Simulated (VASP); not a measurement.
Dielectric calculation, with input and output: BN

System: BN (8 atoms in the cell).
Method: Kohn-Sham DFT of a periodic cell, PBE, VASP PAW PBE potentials, recommended, no spin polarisation (VASP 6.6.1).

The structure derives from a Materials Project entry. It belongs to a series of runs on one base structure; here: grid = ENCUT=350 k=4x7x4 EDIFF=1e-08 PREC=Accurate LREAL=False SIGMA=0.01.

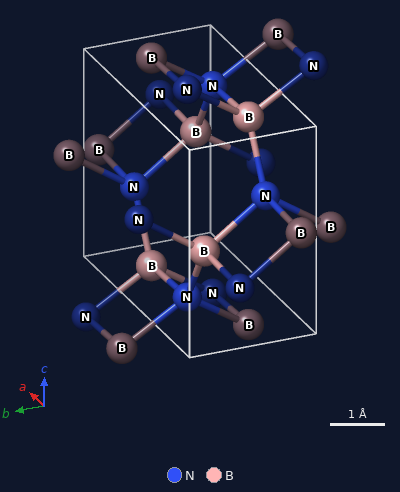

**Figure 1.** The structure as given in the input (ball-and-stick view of the cell of the calculation, seen at an oblique angle; neighbours outside the cell are drawn fainter). Near neighbours in the crystal (not all of them lie inside the picture): N has 4 B at 1.51 to 1.65 Å; B has 4 N at 1.51 to 1.65 Å.

## INCAR
```
ALGO = Normal
EDIFF = 1E-8
ENCUT = 350
GGA = PE
ISIF = 2
ISMEAR = 0
LASPH = True
LCHARG = False
LEPSILON = True
LREAL = False
LWAVE = False
NELM = 100
PREC = Accurate
SIGMA = 0.01
```

## KPOINTS
```
k-points
0
Gamma
  4 7 4
```

## POSCAR
```
BN
1.0
    4.8800890000      0.0000000000      0.0000000000
    0.0000000000      2.5914640000      0.0000000000
    0.0000000000      0.0000000000      4.2920490000
N B
4 4
Direct
    0.3211300000      0.7500000000      0.1064860000
    0.6788700000      0.2500000000      0.8935140000
    0.1788700000      0.2500000000      0.6064860000
    0.8211300000      0.7500000000      0.3935140000
    0.3404130000      0.2500000000      0.9070960000
    0.1595870000      0.7500000000      0.4070960000
    0.8404130000      0.2500000000      0.5929040000
    0.6595870000      0.7500000000      0.0929040000
```

Hardware: 1 thread of Intel Xeon (Granite Rapids), 64 GiB of memory available, shared host.

Launched with:
```bash
cat potpaw_PBE.64/N/POTCAR potpaw_PBE.64/B/POTCAR > POTCAR
mpirun -np 1 vasp_std > vasp.out
```

## OSZICAR
```
N       E                     dE             d eps       ncg     rms          rms(c)
DAV:   1     0.991243326734E+02    0.99124E+02   -0.13719E+04  1520   0.107E+03
DAV:   2    -0.672273482075E+02   -0.16635E+03   -0.15939E+03  2117   0.255E+02
DAV:   3    -0.725624931271E+02   -0.53351E+01   -0.53145E+01  1872   0.499E+01
DAV:   4    -0.726171789560E+02   -0.54686E-01   -0.54623E-01  1905   0.526E+00
DAV:   5    -0.726180873589E+02   -0.90840E-03   -0.90824E-03  1837   0.642E-01    0.137E+01
DAV:   6    -0.685598597965E+02    0.40582E+01   -0.12449E+01  1747   0.207E+01    0.674E+00
DAV:   7    -0.682176692563E+02    0.34219E+00   -0.61214E-01  1871   0.512E+00    0.411E+00
DAV:   8    -0.681474097153E+02    0.70260E-01   -0.21486E-01  1799   0.306E+00    0.347E-01
DAV:   9    -0.681458738399E+02    0.15359E-02   -0.99965E-03  1837   0.703E-01    0.184E-01
DAV:  10    -0.681469451280E+02   -0.10713E-02   -0.17924E-03  1844   0.297E-01    0.531E-02
[... 95 further cycles ...]
RMM:   3    -0.485275801147E+00    0.11398E-01   -0.18427E-02  2647   0.762E-01    0.667E-01
RMM:   4    -0.502180957588E+00   -0.16905E-01   -0.14499E-02  2666   0.697E-01    0.143E-01
RMM:   5    -0.508282497508E+00   -0.61015E-02   -0.37832E-04  2718   0.119E-01    0.417E-02
RMM:   6    -0.509854556044E+00   -0.15721E-02   -0.75017E-05  2661   0.536E-02    0.599E-03
RMM:   7    -0.509981483248E+00   -0.12693E-03   -0.59146E-06  2749   0.109E-02    0.314E-03
RMM:   8    -0.510060858616E+00   -0.79375E-04   -0.16727E-06  2734   0.547E-03    0.663E-04
RMM:   9    -0.510083832999E+00   -0.22974E-04   -0.57920E-07  2702   0.177E-03    0.180E-04
RMM:  10    -0.510081615348E+00    0.22177E-05   -0.65049E-07  2719   0.668E-04    0.599E-05
RMM:  11    -0.510081997728E+00   -0.38238E-06   -0.62102E-07  2364   0.500E-04    0.135E-05
RMM:  12    -0.510081658285E+00    0.33944E-06   -0.85418E-07  1746   0.428E-04    0.504E-06
```

## Parts of OUTCAR
```
EDIFF = 1E-8
   ENCUT = 350
   GGA = PE
   ISIF = 2
   ISMEAR = 0
   LASPH = True
   LEPSILON = True
   LREAL = False
   NELM = 100
   PREC = Accurate

 Found     36 irreducible k-points:

 Following reciprocal coordinates:
            Coordinates               Weight
  0.000000  0.000000  0.000000      1.000000
  0.250000  0.000000  0.000000      2.000000
  0.500000  0.000000  0.000000      1.000000
  0.000000  0.142857  0.000000      2.000000
  0.250000  0.142857  0.000000      4.000000
  0.500000  0.142857  0.000000      2.000000
   k-points           NKPTS =     36   k-points in BZ     NKDIM =     36   number of bands    NBANDS=     21
   number of dos      NEDOS =    301   number of ions     NIONS =      8
   total plane-waves  NPLWV =  13440
   dimension x,y,z NGX =    30 NGY =   16 NGZ =   28
   dimension x,y,z NGXF=    60 NGYF=   32 NGZF=   56
   ions per type =               4   4
   NGX,Y,Z   is equivalent  to a cutoff of  10.22, 10.26, 10.85 a.u.
   NGXF,Y,Z  is equivalent  to a cutoff of  20.44, 20.53, 21.69 a.u.
 SYSTEM =  unknown system
   PREC   = accura    normal or accurate (medium, high low for compatibility)
   ISTART =      0    job   : 0-new  1-cont  2-samecut
   ICHARG =      2    charge: 1-file 2-atom 10-const
   ISPIN  =      1    spin polarized calculation?
   LNONCOLLINEAR =      F non collinear calculations
   LSORBIT =      F    spin-orbit coupling
   LASPH  =      T    aspherical Exc in radial PAW
   ENCUT  =  350.0 eV  25.72 Ry    5.07 a.u.   7.44  3.95  6.55*2*pi/ulx,y,z
   NELM   =    100;   NELMIN=  2; NELMDL= -5     # of ELM steps
   EDIFF  = 0.1E-07   stopping-criterion for ELM
   LREAL  =      F    real-space projection
   EDIFFG = 0.1E-06   stopping-criterion for IOM
   NSW    =      0    number of steps for IOM
   IBRION =     -1    ionic relax: 0-MD 1-quasi-New 2-CG
   NFREE  =      0    steps in history (QN), initial steepest desc. (CG)
   ISIF   =      2    stress and relaxation
   ISYM   =      2    0-nonsym 1-usesym 2-fastsym
   POTIM  = 0.5000    time-step for ionic-motion
   TEBEG  =    0.0;   TEEND  =   0.0 temperature during run
   PSTRESS=    0.0 pullay stress
   NELECT =      32.0000    total number of electrons
   NUPDOWN=      -1.0000    fix difference up-down
   EMIN   =  10.00;   EMAX   =-10.00  energy-range for DOS
   EFERMI =   0.00;   METHOD = LEGACY
   ISMEAR =     0;   SIGMA  =   0.01  broadening in eV -4-tet -1-fermi 0-gaus
   EFERMI_NEDOS =   21; number of points for ismear=-14 and -15
   IALGO  =     38    algorithm
   IMIX   =      4    mixing-type and parameters
     AMIX     =   0.40;   BMIX     =  1.00
     AMIX_MAG =   1.60;   BMIX_MAG =  1.00
  volume/ion in A,a.u.               =       6.78        45.79
  Fermi-wavevector in a.u.,A,eV,Ry     =   1.372711  2.594047 25.637923  1.884334
  Thomas-Fermi vector in A             =   2.498293
   LORBIT       =      0    0 simple, 1 ext, 2 COOP (PROOUT), +10 PAW based schemes
   GGA     = PE    functional components
   LHFCALC =     F    Hartree Fock is set to
   AEXX    =    0.0000 exact exchange contribution
   IVDW    =     0    specifies the selected vdW correction
   LEPSILON=     T    determine dielectric tensor
   LRPA    =     F    only Hartree local field effects (RPA)
 non-spin polarized calculation
 Gauss-broadening in eV      SIGMA  =   0.01
  energy-cutoff  :      350.00
  volume of cell :       54.28
 maximum number of plane-waves:       818
 NGX is ok and might be reduce to    30
   NGX = 15   NGY =  7   NGZ = 13

--------------------------------------- Ionic step        1  -------------------------------------------

 number of electron      31.9999994 magnetization

 E-fermi :   5.7712     XC(G=0): -11.8107     alpha+bet :-14.5819

 val. band max:        5.6634197775   @ k =   0.0000   0.0000   0.0000
 cond. band min:      11.3981362074   @ k =   0.5000   0.0000   0.5000
 fundamental gap:      5.7347164299
 Fermi energy:         5.7712127047

 k-point     1 :       0.0000    0.0000    0.0000
  band No.  band energies     occupation
      1     -14.0250      2.00000
      2     -11.4537      2.00000
      3     -10.4569      2.00000
      4      -8.6952      2.00000
      5      -3.2005      2.00000
      6      -2.5713      2.00000
      7      -1.6425      2.00000
      8      -1.2262      2.00000
      9       0.5758      2.00000
     10       1.0639      2.00000
     11       3.0136      2.00000
     12       3.2055      2.00000
     13       4.6996      2.00000
     14       5.3060      2.00000
     15       5.4369      2.00000
     16       5.6634      2.00000
     17      12.2071      0.00000
     18      12.8404      0.00000
     19      13.6788      0.00000
     20      13.8770      0.00000
     21      14.6243      0.00000

 k-point     2 :       0.2500    0.0000    0.0000
  band No.  band energies     occupation
      1     -13.7983      2.00000
      2     -12.2015      2.00000
      3      -9.8118      2.00000
      4      -8.7745      2.00000
      5      -3.3940      2.00000
      6      -3.3263      2.00000
      7      -0.9565      2.00000
      8      -0.5865      2.00000
      9       0.7684      2.00000
     10       1.9190      2.00000
     11       2.1341      2.00000
     12       3.9940      2.00000
     13       4.0840      2.00000
     14       4.3254      2.00000
     15       5.4358      2.00000
     16       5.4703      2.00000
     17      11.7294      0.00000
     18      12.3672      0.00000
     19      13.3353      0.00000
     20      14.6753      0.00000
     21      14.7304      0.00000

 k-point     3 :       0.5000    0.0000    0.0000
  band No.  band energies     occupation
      1     -13.1489      2.00000
      2     -13.1489      2.00000
      3      -9.1188      2.00000
      4      -9.1188      2.00000
      5      -3.6740      2.00000
      6      -3.6740      2.00000
      7      -0.0600      2.00000
      8      -0.0600      2.00000
      9       1.3177      2.00000
     10       1.3177      2.00000
     11       2.8036      2.00000
     12       2.8036      2.00000
     13       4.4546      2.00000
     14       4.4546      2.00000
     15       4.9123      2.00000
     16       4.9123      2.00000
     17      11.6446      0.00000
     18      11.6446      0.00000
     19      13.9724      0.00000
     20      13.9724      0.00000
     21      15.0383      0.00000

 k-point     4 :       0.0000    0.1429    0.0000
  band No.  band energies     occupation
      1     -13.7130      2.00000
      2     -11.1840      2.00000
      3     -10.2280      2.00000
      4      -8.6067      2.00000
      5      -2.9882      2.00000
      6      -2.5125      2.00000
      7      -1.4184      2.00000
      8      -0.9479      2.00000
      9      -0.4759      2.00000
     10       0.6501      2.00000
     11       2.0685      2.00000
     12       2.1237      2.00000
     13       4.3023      2.00000
     14       4.3895      2.00000
     15       4.9739      2.00000
     16       5.5137      2.00000
     17      12.7135      0.00000
     18      13.7029      0.00000
     19      14.2555      0.00000
     20      14.8652      0.00000
     21      14.8846      0.00000

 k-point     5 :       0.2500    0.1429    0.0000
  band No.  band energies     occupation
      1     -13.4888      2.00000
      2     -11.9171      2.00000
      3      -9.6138      2.00000
      4      -8.6743      2.00000
      5      -3.1721      2.00000
      6      -3.0955      2.00000
      7      -0.8995      2.00000
      8      -0.6740      2.00000
      9       0.0502      2.00000
     10       0.5441      2.00000
     11       2.0986      2.00000
     12       3.0695      2.00000
     13       3.9244      2.00000
     14       4.0315      2.00000
     15       4.1509      2.00000
     16       5.3435      2.00000
     17      11.8969      0.00000
     18      13.3062      0.00000
     19      14.1978      0.00000
     20      14.6887      0.00000
     21      15.1604      0.00000

 k-point     6 :       0.5000    0.1429    0.0000
  band No.  band energies     occupation
      1     -12.8486      2.00000
      2     -12.8486      2.00000
      3      -8.9770      2.00000
      4      -8.9770      2.00000
      5      -3.4224      2.00000
      6      -3.4224      2.00000
      7      -0.2468      2.00000
      8      -0.2468      2.00000
      9       0.3273      2.00000
     10       0.3273      2.00000
     11       2.8860      2.00000
     12       2.8860      2.00000
     13       3.6490      2.00000
     14       3.6490      2.00000
     15       4.3513      2.00000
     16       4.3513      2.00000
     17      11.9462      0.00000
     18      11.9462      0.00000
     19      14.4808      0.00000
     20      14.4808      0.00000
     21      15.7317      0.00000

 [... further k-points ...]

  FORCE on cell =-STRESS in cart. coord.  units (eV):
  Direction    XX          YY          ZZ          XY          YZ          ZX
  --------------------------------------------------------------------------------------
  -------------------------------------------------------------------------------------
  Total       -5.1840031     -4.9166409     -4.9324207      0.0000000     -0.0000000      0.0000000
  in kB     -153.0164926   -145.1247472   -145.5905211      0.0000000     -0.0000000      0.0000000
  external PRESSURE =    -147.9105870 kB  Pullay stress =       0.0000000 kB

 VOLUME and BASIS-vectors are now :
 -----------------------------------------------------------------------------
  energy-cutoff  :      350.00
  volume of cell :       54.28
      direct lattice vectors                 reciprocal lattice vectors
     4.880089000  0.000000000  0.000000000     0.204914296  0.000000000  0.000000000
     0.000000000  2.591464000  0.000000000     0.000000000  0.385882266  0.000000000
     0.000000000  0.000000000  4.292049000     0.000000000  0.000000000  0.232988952

 POSITION                                       TOTAL-FORCE (eV/Angst)
 -----------------------------------------------------------------------------------
      1.56714      1.94360      0.45704         0.035316     -0.000000      0.032882
      3.31295      0.64787      3.83501        -0.035316     -0.000000     -0.032882
      0.87290      0.64787      2.60307        -0.035316     -0.000000      0.032882
      4.00719      1.94360      1.68898         0.035316      0.000000     -0.032882
      1.66125      0.64787      3.89330        -0.008393     -0.000000      0.004757
      0.77880      1.94360      1.74728         0.008393     -0.000000      0.004757
      4.10129      0.64787      2.54477        -0.008393     -0.000000     -0.004757
      3.21884      1.94360      0.39875         0.008393     -0.000000     -0.004757
 -----------------------------------------------------------------------------------
    total drift:                                0.000000     -0.000000     -0.000000

  FREE ENERGIE OF THE ION-ELECTRON SYSTEM (eV)
  ---------------------------------------------------
  free  energy   TOTEN  =       -68.1470489000 eV

  energy  without entropy=      -68.1470489000  energy(sigma->0) =      -68.14704890

 HEAD OF MICROSCOPIC STATIC DIELECTRIC TENSOR (INDEPENDENT PARTICLE, excluding Hartree and local field effects)
 ------------------------------------------------------
           4.745043     0.000000     0.000000
           0.000000     4.422907     0.000000
           0.000000     0.000000     4.312140
 ------------------------------------------------------

 Free energy of the ion-electron system (eV)
  ---------------------------------------------------
  ---------------------------------------------------
  free energy    TOTEN  =        -0.57103474 eV

  energy without entropy =       -0.57103474

------------------------ aborting loop because EDIFF is reached ----------------------------------------

--------------------------------------- Ionic step        2  -------------------------------------------

------------------------ aborting loop because EDIFF is reached ----------------------------------------

--------------------------------------- Ionic step        3  -------------------------------------------

 Free energy of the ion-electron system (eV)
  ---------------------------------------------------
  ---------------------------------------------------
  free energy    TOTEN  =        -0.51008166 eV

  energy without entropy =       -0.51008166

------------------------ aborting loop because EDIFF is reached ----------------------------------------

 PIEZOELECTRIC TENSOR FIELD DIRECTION 3  (e Angst)
 -----------------------------------------------------------------------------
     0.00004  0.00000  0.00000           (  0.00000  0.00000  0.00000)
     0.00000  0.00001  0.00000           (  0.00000  0.00000  0.00000)
     0.00000  0.00000  0.00089           (  0.00000  0.00000  0.00001)

 PIEZOELECTRIC TENSOR FIELD DIRECTION 3  (C/m^2)
 -----------------------------------------------------------------------------
     0.00001  0.00000  0.00000
     0.00000  0.00000  0.00000
     0.00000  0.00000  0.00026

 MACROSCOPIC STATIC DIELECTRIC TENSOR (including local field effects in DFT)
 ------------------------------------------------------
           4.492459     0.000000     0.000000
           0.000000     4.328904     0.000000
           0.000000    -0.000000     4.166385
 ------------------------------------------------------

 PIEZOELECTRIC TENSOR (including local field effects)  for field in x, y, z        (e  Angst)
          XX          YY          ZZ          XY          YZ          ZX
  --------------------------------------------------------------------------------
  x     0.00000     0.00000     0.00000     0.00000     0.00000     0.00000
  y     0.00000     0.00000     0.00000     0.00000     0.00000     0.00000
  z     0.00000     0.00000     0.00000     0.00000     0.00000     0.00000

 PIEZOELECTRIC TENSOR (including local field effects)  for field in x, y, z        (C/m^2)
          XX          YY          ZZ          XY          YZ          ZX
  --------------------------------------------------------------------------------
  x     0.00000     0.00000     0.00000     0.00000     0.00000     0.00000
  y     0.00000     0.00000     0.00000     0.00000     0.00000     0.00000
  z     0.00000     0.00000     0.00000     0.00000     0.00000     0.00000

 BORN EFFECTIVE CHARGES (including local field effects) (in |e|, cummulative output)
 ---------------------------------------------------------------------------------
 ion    1
    1    -2.05407     0.00000     0.37877
    2     0.00000    -1.96662     0.00000
    3     0.37147     0.00000    -1.86865
 ion    2
    1    -2.05407     0.00000     0.37877
    2     0.00000    -1.96662     0.00000
    3     0.37147     0.00000    -1.86865
 ion    3
    1    -2.05407     0.00000    -0.37877
    2     0.00000    -1.96662     0.00000
    3    -0.37147     0.00000    -1.86865
 ion    4
    1    -2.05407     0.00000    -0.37877
    2     0.00000    -1.96662     0.00000
    3    -0.37147     0.00000    -1.86865
 ion    5
    1     2.05407     0.00000     0.64524
    2     0.00000     1.96662     0.00000
    3     0.41357     0.00000     1.86865
 ion    6
    1     2.05407     0.00000    -0.64524
    2     0.00000     1.96662     0.00000
    3    -0.41357     0.00000     1.86865
 ion    7
    1     2.05407     0.00000    -0.64524
    2     0.00000     1.96662     0.00000
    3    -0.41357     0.00000     1.86865
 ion    8
    1     2.05407     0.00000     0.64524
    2     0.00000     1.96662     0.00000
    3     0.41357     0.00000     1.86865
```

## CONTCAR
```
BN
   1.00000000000000
     4.8800889999999999    0.0000000000000000    0.0000000000000000
     0.0000000000000000    2.5914640000000002    0.0000000000000000
     0.0000000000000000    0.0000000000000000    4.2920489999999996
  N               B
     4     4
Direct
     0.3211299999999966    0.7500000000000000    0.1064859999999967
     0.6788700000000034    0.2500000000000000    0.8935140000000033
     0.1788700000000034    0.2500000000000000    0.6064859999999967
     0.8211299999999966    0.7500000000000000    0.3935140000000033
     0.3404129999999981    0.2500000000000000    0.9070960000000028
     0.1595870000000019    0.7500000000000000    0.4070960000000028
     0.8404129999999981    0.2500000000000000    0.5929039999999972
     0.6595870000000019    0.7500000000000000    0.0929039999999972

  0.00000000E+00  0.00000000E+00  0.00000000E+00
  0.00000000E+00  0.00000000E+00  0.00000000E+00
  0.00000000E+00  0.00000000E+00  0.00000000E+00
  0.00000000E+00  0.00000000E+00  0.00000000E+00
  0.00000000E+00  0.00000000E+00  0.00000000E+00
  0.00000000E+00  0.00000000E+00  0.00000000E+00
  0.00000000E+00  0.00000000E+00  0.00000000E+00
  0.00000000E+00  0.00000000E+00  0.00000000E+00
```

## Key numbers

```tsv
quantity	value
outcome	converged
space group (tolerance 0.01 Å)	Pnma (62)
electrons treated	32
Fermi energy of the self-consistent step	5.771 eV
gap on the k-point mesh	5.73 eV
ε∞ (xx, yy, zz)	4.49, 4.33, 4.17
wall time	96 s
peak memory	0.17 GiB
```

## Notes

Settings chosen away from the usual ones: grid = ENCUT=350 k=4x7x4 EDIFF=1e-08 PREC=Accurate LREAL=False SIGMA=0.01. The settings depart from the standard set-up of this series, which can bear on the numbers.
